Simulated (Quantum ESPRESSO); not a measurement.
# LiCl: deformation potentials from strained cells

What does a small strain do to the gap and valleys of LiCl? The cell was relaxed beforehand at this level; its volume lies 11.0 % under that of the starting entry.

Program: Quantum ESPRESSO 7.5. Level of theory: DFT LDA, scalar-relativistic, plane waves, PseudoDojo stringent norm-conserving pseudopotentials. Results are calculated unless marked as measured.

**1. Starting point**

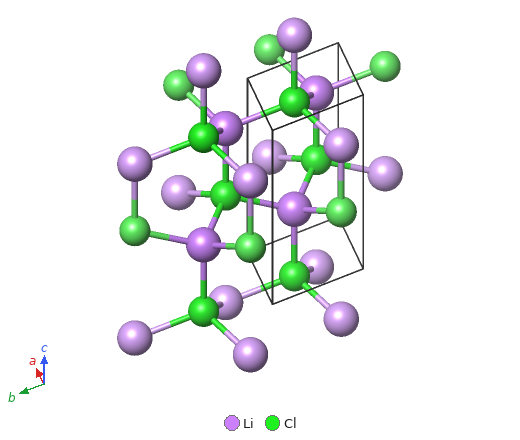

Start, viewed from a free direction; lithium purple, chlorine green. 1×2×1 cells are drawn. Some periodic images of atoms are drawn too.

**2. Ground state**

The self-consistent density of the unstrained cell, on which its band runs build.

The input, scf.in:

```
 &control
    calculation='scf',
    prefix='x',
    outdir='./tmp',
    pseudo_dir='./pseudo',
    tprnfor=.true.,
    tstress=.true.,
 /
 &system
    ibrav=0,
    nat=4,
    ntyp=2,
    ecutwfc=96.0,
    occupations='fixed',
    nbnd=12,
 /
 &electrons
    conv_thr=1.0d-12,
    mixing_beta=0.7,
    electron_maxstep=100,
 /
ATOMIC_SPECIES
 Li      6.9400  Li.upf
 Cl     35.4500  Cl.upf
CELL_PARAMETERS angstrom
     3.799858881    0.000000000    0.000000000
    -1.899929441    3.290774322    0.000000000
     0.000000000    0.000000000    6.038274838
ATOMIC_POSITIONS crystal
 Li     0.666666667   0.333333333   0.878940362
 Li     0.333333333   0.666666667   0.378940362
 Cl     0.666666667   0.333333333   0.496060638
 Cl     0.333333333   0.666666667   0.996060638
K_POINTS automatic
 6 6 4 0 0 0
```

The run is started by

```
$ OMP_NUM_THREADS=1 mpirun -n 4 pw.x -nk 4 -in scf.in > scf.out
```

Output:

```text
Program PWSCF v.7.5

     This program is part of the open-source Quantum ESPRESSO suite
     for quantum simulation of materials; please cite
         "P. Giannozzi et al., J. Phys.:Condens. Matter 21 395502 (2009);
         "P. Giannozzi et al., J. Phys.:Condens. Matter 29 465901 (2017);
         "P. Giannozzi et al., J. Chem. Phys. 152 154105 (2020);
     in publications or presentations arising from this work. More details at

     Message from routine setup:
[...]
Total force =     0.000019     Total SCF correction =     0.000000

     Computing stress (Cartesian axis) and pressure

          total   stress  (Ry/bohr**3)                   (kbar)     P=       -0.16
  -0.00000100  -0.00000000   0.00000000           -0.15       -0.00        0.00
  -0.00000000  -0.00000100   0.00000000           -0.00       -0.15        0.00
   0.00000000   0.00000000  -0.00000133            0.00        0.00       -0.20

     Writing all to output data dir ./tmp/x.save/ :
     XML data file, charge density, pseudopotentials, collected wavefunctions

   JOB DONE.
[key lines of the parts left out:]
!    total energy              =     -95.00108457 Ry
convergence has been achieved in  10 iterations
```

Wall time 22 s (4 MPI ranks of Arm Neoverse N1, shared host); peak memory 0.11 GiB.

This step gave:

```
free energy                  : -1292.5556 eV
energy per atom              : -323.1389 eV
volume per atom              : 18.88 Å³
pressure                     : -0.01667 GPa
gap on the ground-state mesh : 5.857 eV
```

At this level the gap is 5.86 eV on the k-mesh of the self-consistent run, which can miss the band edges.

**3. Effective masses**

Central differences along 13 directions give the curvature at each extremum. Two step lengths are used, which the caption names.

The input, bands.in:

```
 &control
  verbosity = 'high'
    calculation='bands',
    prefix='x',
    outdir='./tmp',
    pseudo_dir='./pseudo',
 /
 &system
  nbnd = 20
    ibrav=0,
    nat=4,
    ntyp=2,
    ecutwfc=96.0,
    occupations='fixed',
 /
 &electrons
  diago_full_acc = .true.
  diago_thr_init = 1.0d-9
    conv_thr=1.0d-12,
    mixing_beta=0.7,
    electron_maxstep=100,
 /
ATOMIC_SPECIES
 Li      6.9400  Li.upf
 Cl     35.4500  Cl.upf
CELL_PARAMETERS angstrom
     3.799858881    0.000000000    0.000000000
    -1.899929441    3.290774322    0.000000000
     0.000000000    0.000000000    6.038274838
ATOMIC_POSITIONS crystal
 Li     0.666666667   0.333333333   0.878940362
 Li     0.333333333   0.666666667   0.378940362
 Cl     0.666666667   0.333333333   0.496060638
 Cl     0.333333333   0.666666667   0.996060638
K_POINTS crystal
 106
   0.000000000  0.000000000  0.000000000 1
   0.004838131 -0.002419065  0.000000000 1
   0.000000000  0.004189944  0.000000000 1
   0.000000000  0.000000000  0.007688170 1
   0.003421075  0.001252200  0.000000000 1
   0.003421075 -0.004673275  0.000000000 1
   0.003421075 -0.001710537  0.005436357 1
   0.003421075 -0.001710537 -0.005436357 1
      [... 98 more points cut here ...]
```

The run is started by

```
$ OMP_NUM_THREADS=1 mpirun -n 4 pw.x -nk 4 -in bands.in > bands.out
```

Output:

```text
[banner, memory and clock lines left out]
Program PWSCF v.7.5

     Atomic positions and unit cell read from directory:
     ./tmp/x.save/

     Message from routine setup:
     using ibrav=0 with symmetry is DISCOURAGED, use correct ibrav instead

     G-vector sticks info

     bravais-lattice index     =            0
     lattice parameter (alat)  =       7.1807  a.u.
     unit-cell volume          =     509.5362 (a.u.)^3
     number of atoms/cell      =            4
     number of atomic types    =            2
     number of electrons       =        20.00
[...]
10.8184  11.3328  12.7081  12.7092

          k = 0.0000 0.0048 0.0000 (  8107 PWs)   bands (ev):

[...]
10.8184  11.3328  12.7081  12.7092

          k = 0.0000 0.0000 0.0048 (  8105 PWs)   bands (ev):

[...]
10.8177  11.3322  12.7104  12.7104

     [... levels at further points cut ...]
          k = 0.0105-0.0105-0.0105 (  8114 PWs)   bands (ev):

   -41.5699 -41.5668 -12.7904 -12.3783  -2.3398  -0.3662  -0.3645   0.0403
     0.0435   0.1620   6.0292   8.2491   9.7708   9.7753  10.4210  10.8093
    10.8201  11.3312  12.6974  12.7079

     XML data file, pseudopotentials, collected wavefunctions
```

Wall time 74 s (4 MPI ranks); peak memory 0.08 GiB; 4.9 min of CPU time.

This step gave:

| Quantity | Value |
| --- | --- |
| gap | 5.857 eV |
| least direct gap at the extrema | 5.857 eV |

Principal masses from central differences at 0.008 and 0.03 1/Å; none where several bands meet, where no mass tensor could be fitted or where the gap at the point is too small for a parabola; 0.04 and 0.08 1/Å away from Γ, extrapolated to zero step, since the plane-wave count jumps with k. Band extrema:

```
      band  point  k1  k2  k3  valleys in the zone  degeneracy  E - E_VBM (eV)  direct gap there (eV)  m1 (m_e)  m2 (m_e)  m3 (m_e)  DOS mass of one valley (m_e)  conductivity mass (m_e)  non-parabolicity (1/eV)
conduction      Γ   0   0   0                    1           1           5.857                  5.857     0.505     0.511     0.511                         0.509                    0.509                        -
   valence      Γ   0   0   0                    1           1               0                  5.857     0.504       3.7       3.7                           1.9                     1.19                        -
```

The refined gap is 5.857 eV, within a few meV of the value on the ground-state mesh.

**4. Ground state of the strained cell: uniform, +1 %**

Uniform scaling of the cell gives the volume potentials and the stiffness against it.

The cell differs from the one that the last finished run ended in (a 3.800 → 3.838 Å, b 3.800 → 3.838 Å, c 6.038 → 6.099 Å).

The input, relax.in:

```
 &control
    calculation='relax',
    prefix='x',
    outdir='./tmp',
    pseudo_dir='./pseudo',
    tprnfor=.true.,
    tstress=.true.,
    forc_conv_thr=1.5d-04,
    etot_conv_thr=1.0d-06,
    nstep=40,
 /
 &system
    ibrav=0,
    nat=4,
    ntyp=2,
    ecutwfc=96.0,
    occupations='fixed',
    nbnd=12,
 /
 &electrons
    conv_thr=1.0d-10,
    mixing_beta=0.7,
    electron_maxstep=100,
 /
 &ions
 /
ATOMIC_SPECIES
 Li      6.9400  Li.upf
 Cl     35.4500  Cl.upf
CELL_PARAMETERS angstrom
     3.837857470    0.000000000    0.000000000
    -1.918928735    3.323682065    0.000000000
     0.000000000    0.000000000    6.098657586
ATOMIC_POSITIONS crystal
 Li     0.666666667   0.333333333   0.878940362
 Li     0.333333333   0.666666667   0.378940362
 Cl     0.666666667   0.333333333   0.496060638
 Cl     0.333333333   0.666666667   0.996060638
K_POINTS automatic
 6 6 4 0 0 0
```

The run is started by

```
$ OMP_NUM_THREADS=1 mpirun -n 4 pw.x -nk 4 -in relax.in > relax.out
```

Output:

```text
[banner, memory and clock lines left out]
Program PWSCF v.7.5

     Message from routine setup:
     using ibrav=0 with symmetry is DISCOURAGED, use correct ibrav instead

     G-vector sticks info

     bravais-lattice index     =            0
     lattice parameter (alat)  =       7.2525  a.u.
     unit-cell volume          =     524.9757 (a.u.)^3
     number of atoms/cell      =            4
     number of atomic types    =            2
     number of electrons       =        20.00
[...]
(criteria: energy <  1.0E-06 Ry, force <  1.5E-04 Ry/Bohr)

     End of BFGS Geometry Optimization

     Final energy             =     -95.0006266258 Ry
Begin final coordinates

ATOMIC_POSITIONS (crystal)
Li               0.6666666670        0.3333333330        0.8789403620
Li               0.3333333330        0.6666666670        0.3789403620
Cl               0.6666666670        0.3333333330        0.4960606380
Cl               0.3333333330        0.6666666670        0.9960606380
End final coordinates

     XML data file, charge density, pseudopotentials, collected wavefunctions
[key lines of the parts left out:]
!    total energy              =     -95.00062663 Ry
convergence has been achieved in  10 iterations
```

Wall time 23 s (4 MPI ranks); peak memory 0.21 GiB.

Hardly anything moved in the relaxation; the energy changed by under 0.2 meV an atom.

**5. Strained cell: uniform, +1 %**

The levels at the band extrema in this cell.

The input, bands.in:

```
 &control
  verbosity = 'high'
    calculation='bands',
    prefix='x',
    outdir='./tmp',
    pseudo_dir='./pseudo',
 /
 &system
  nbnd = 17
    ibrav=0,
    nat=4,
    ntyp=2,
    ecutwfc=96.0,
    occupations='fixed',
 /
 &electrons
  diago_full_acc = .true.
  diago_thr_init = 1.0d-9
    conv_thr=1.0d-10,
    mixing_beta=0.7,
    electron_maxstep=100,
 /
 ATOMIC_SPECIES
 Li      6.9400  Li.upf
 Cl     35.4500  Cl.upf
CELL_PARAMETERS angstrom
     3.837857470    0.000000000    0.000000000
    -1.918928735    3.323682065    0.000000000
     0.000000000    0.000000000    6.098657586
ATOMIC_POSITIONS crystal
 Li     0.666666667   0.333333333   0.878940362
 Li     0.333333333   0.666666667   0.378940362
 Cl     0.666666667   0.333333333   0.496060638
 Cl     0.333333333   0.666666667   0.996060638
K_POINTS crystal
 2
   0.000000000  0.000000000  0.000000000 1
   0.000000000  0.000000000  0.000000000 1
```

The run is started by

```
$ OMP_NUM_THREADS=1 mpirun -n 4 pw.x -nk 4 -in bands.in > bands.out
```

Output:

```text
[banner, memory and clock lines left out]
Program PWSCF v.7.5

     Atomic positions and unit cell read from directory:
     ./tmp/x.save/

     Message from routine setup:
     using ibrav=0 with symmetry is DISCOURAGED, use correct ibrav instead

     Message from routine divide_et_impera:
     suboptimal parallelization: some nodes have no k-points

     G-vector sticks info

     bravais-lattice index     =            0
     lattice parameter (alat)  =       7.2525  a.u.
     unit-cell volume          =     524.9757 (a.u.)^3
     number of atoms/cell      =            4
[...]
Davidson diagonalization with overlap

     Computing kpt #:     1  of     1 on this pool

     ethr =  1.00E-09,  avg # of iterations = 33.0

     End of band structure calculation

          k = 0.0000 0.0000 0.0000 (  8387 PWs)   bands (ev):

   -41.8404 -41.8378 -12.9333 -12.5488  -2.4524  -0.5593  -0.5593  -0.1715
    -0.1715  -0.0555   5.6955   7.9394   9.5319   9.5319  10.1667  10.5479
    10.5479

          k = 0.0000 0.0000 0.0000 (  8387 PWs)   bands (ev):

   -41.8404 -41.8378 -12.9333 -12.5488  -2.4524  -0.5593  -0.5593  -0.1715
    -0.1715  -0.0555   5.6955   7.9394   9.5319   9.5319  10.1667  10.5479
    10.5479

     XML data file, pseudopotentials, collected wavefunctions
```

It took 3.4 s on 4 MPI ranks; peak memory 0.21 GiB; 13 s of CPU time.

From the highest filled level of the list; bands 1 to 10 are filled. Levels at the listed points:

```
k1  k2  k3  band 8 (eV)  band 9 (eV)  band 10 (eV)  band 11 (eV)  band 12 (eV)  band 13 (eV)
 0   0   0       -0.116       -0.116             0         5.751         7.995         9.588
 0   0   0       -0.116       -0.116             0         5.751         7.995         9.588
```

**6. Ground state of the strained cell: uniform, -1 %**

The same strain reversed: the difference of the two runs gives the linear term.

The cell differs from the one that the last finished run ended in (a 3.838 → 3.762 Å, b 3.838 → 3.762 Å, c 6.099 → 5.978 Å).

relax.in, as its differences from that of step 4:

```diff
@@ -30,5 +30,5 @@
 CELL_PARAMETERS angstrom
-     3.837857470    0.000000000    0.000000000
-    -1.918928735    3.323682065    0.000000000
-     0.000000000    0.000000000    6.098657586
+     3.761860292    0.000000000    0.000000000
+    -1.880930146    3.257866579    0.000000000
+     0.000000000    0.000000000    5.977892090
 ATOMIC_POSITIONS crystal
```

The run is started by

```
$ OMP_NUM_THREADS=1 mpirun -n 4 pw.x -nk 4 -in relax.in > relax.out
```

Output:

```text
[banner, memory and clock lines left out]
Program PWSCF v.7.5

     Message from routine setup:
     using ibrav=0 with symmetry is DISCOURAGED, use correct ibrav instead

     G-vector sticks info

     bravais-lattice index     =            0
     lattice parameter (alat)  =       7.1089  a.u.
     unit-cell volume          =     494.4025 (a.u.)^3
     number of atoms/cell      =            4
     number of atomic types    =            2
     number of electrons       =        20.00
[...]
(criteria: energy <  1.0E-06 Ry, force <  1.5E-04 Ry/Bohr)

     End of BFGS Geometry Optimization

     Final energy             =     -95.0006023811 Ry
Begin final coordinates

ATOMIC_POSITIONS (crystal)
Li               0.6666666670        0.3333333330        0.8789403620
Li               0.3333333330        0.6666666670        0.3789403620
Cl               0.6666666670        0.3333333330        0.4960606380
Cl               0.3333333330        0.6666666670        0.9960606380
End final coordinates

     XML data file, charge density, pseudopotentials, collected wavefunctions
[key lines of the parts left out:]
!    total energy              =     -95.00060238 Ry
convergence has been achieved in   9 iterations
```

Elapsed: 20 s, on 4 MPI ranks; peak memory 0.21 GiB; 81 s of CPU time.

Hardly anything moved in the relaxation; the energy changed by under 0.2 meV an atom.

**7. Strained cell: uniform, -1 %**

bands.in, as its differences from that of step 5:

```diff
@@ -26,5 +26,5 @@
 CELL_PARAMETERS angstrom
-     3.837857470    0.000000000    0.000000000
-    -1.918928735    3.323682065    0.000000000
-     0.000000000    0.000000000    6.098657586
+     3.761860292    0.000000000    0.000000000
+    -1.880930146    3.257866579    0.000000000
+     0.000000000    0.000000000    5.977892090
 ATOMIC_POSITIONS crystal
```

The run is started by

```
$ OMP_NUM_THREADS=1 mpirun -n 4 pw.x -nk 4 -in bands.in > bands.out
```

Output:

```text
[banner, memory and clock lines left out]
Program PWSCF v.7.5

     Atomic positions and unit cell read from directory:
     ./tmp/x.save/

     Message from routine setup:
     using ibrav=0 with symmetry is DISCOURAGED, use correct ibrav instead

     Message from routine divide_et_impera:
     suboptimal parallelization: some nodes have no k-points

     G-vector sticks info

     bravais-lattice index     =            0
     lattice parameter (alat)  =       7.1089  a.u.
     unit-cell volume          =     494.4025 (a.u.)^3
     number of atoms/cell      =            4
[...]
Davidson diagonalization with overlap

     Computing kpt #:     1  of     1 on this pool

     ethr =  1.00E-09,  avg # of iterations = 31.0

     End of band structure calculation

          k = 0.0000 0.0000 0.0000 (  7823 PWs)   bands (ev):

   -41.2929 -41.2893 -12.6426 -12.1994  -2.2265  -0.1580  -0.1580   0.2708
     0.2708   0.3964   6.3651   8.5642  10.0201  10.0201  10.6789  11.0969
    11.0969

          k = 0.0000 0.0000 0.0000 (  7823 PWs)   bands (ev):

   -41.2929 -41.2893 -12.6426 -12.1994  -2.2265  -0.1580  -0.1580   0.2708
     0.2708   0.3964   6.3651   8.5642  10.0201  10.0201  10.6789  11.0969
    11.0969

     XML data file, pseudopotentials, collected wavefunctions
```

It took 3.3 s on 4 MPI ranks; peak memory 0.21 GiB; 13 s of CPU time.

From the highest filled level of the list; bands 1 to 10 are filled. Levels at the listed points:

```
k1  k2  k3  band 8 (eV)  band 9 (eV)  band 10 (eV)  band 11 (eV)  band 12 (eV)  band 13 (eV)
 0   0   0      -0.1256      -0.1256             0         5.969         8.168         9.624
 0   0   0      -0.1256      -0.1256             0         5.969         8.168         9.624
```

**8. Ground state of the strained cell: along x, +1 %**

A stretch along x gives the potentials and stresses for that axis.

The cell differs from the one that the last finished run ended in (a 3.762 → 3.838 Å, b 3.762 → 3.809 Å, c 5.978 → 6.038 Å, γ 120.0 → 120.2°).

relax.in, as its differences from that of step 6:

```diff
@@ -30,5 +30,5 @@
 CELL_PARAMETERS angstrom
-     3.761860292    0.000000000    0.000000000
-    -1.880930146    3.257866579    0.000000000
-     0.000000000    0.000000000    5.977892090
+     3.837857470    0.000000000    0.000000000
+    -1.918928735    3.290774322    0.000000000
+     0.000000000    0.000000000    6.038274838
 ATOMIC_POSITIONS crystal
```

The run is started by

```
$ OMP_NUM_THREADS=1 mpirun -n 4 pw.x -nk 4 -in relax.in > relax.out
```

Output:

```text
[banner, memory and clock lines left out]
Program PWSCF v.7.5

     Message from routine setup:
     using ibrav=0 with symmetry is DISCOURAGED, use correct ibrav instead

     G-vector sticks info

     bravais-lattice index     =            0
     lattice parameter (alat)  =       7.2525  a.u.
     unit-cell volume          =     514.6316 (a.u.)^3
     number of atoms/cell      =            4
     number of atomic types    =            2
     number of electrons       =        20.00
[...]
bfgs converged in   7 scf cycles and   6 bfgs steps
     (criteria: energy <  1.0E-06 Ry, force <  1.5E-04 Ry/Bohr)

     End of BFGS Geometry Optimization

     Final energy             =     -95.0010133487 Ry

     File ./tmp/x.bfgs deleted, as requested
Begin final coordinates

ATOMIC_POSITIONS (crystal)
[...]
Cl               0.6675162804        0.3350325599        0.4955087554
Cl               0.3324837196        0.6649674401        0.9955087554
End final coordinates

     XML data file, charge density, pseudopotentials, collected wavefunctions
[key lines of the parts left out:]
!    total energy              =     -95.00101335 Ry
convergence has been achieved in   3 iterations
```

Run time: 2.6 min. Hardware: 4 MPI ranks; peak memory 0.21 GiB.

Relaxation path:

```
step  energy less that of the first step (eV)  largest force (eV/Å)
   1                                   0.0000                0.0334
   2                                  -0.0001                0.0299
   3                                  -0.0002                0.0261
   4                                  -0.0002                0.0204
   5                                  -0.0003                0.0118
   6                                  -0.0004                0.0018
   7                                  -0.0004                0.0017
```

The relaxed structure:

```xyz
4
Lattice="3.8379 0.0000 0.0000 -1.9189 3.2908 0.0000 0.0000 0.0000 6.0383" Properties=species:S:1:pos:R:3 pbc="T T T"
Li    1.9189    1.1016    5.3106
Li    0.0000    2.1892    2.2915
Cl    1.9189    1.1025    2.9920
Cl    0.0000    2.1883    6.0112
```

First to last step the energy falls by 0.000 eV; the largest move, 0.007 Å, is that of Cl4 and 1 other atom alike.

(Part 1 of 3 ends here.)

[Launcher and loader lines and one remark on files are left out of these logs.]

[Logs are printed without paths, hosts, clocks, repeated set-up lines and the standing remarks that a program may print on its own settings, such as how far it seeks lower states.]

[Hosts, paths, dates, database ids (printed as entryN), source tags and the programs' standing remarks are cut or masked in the printed files.]
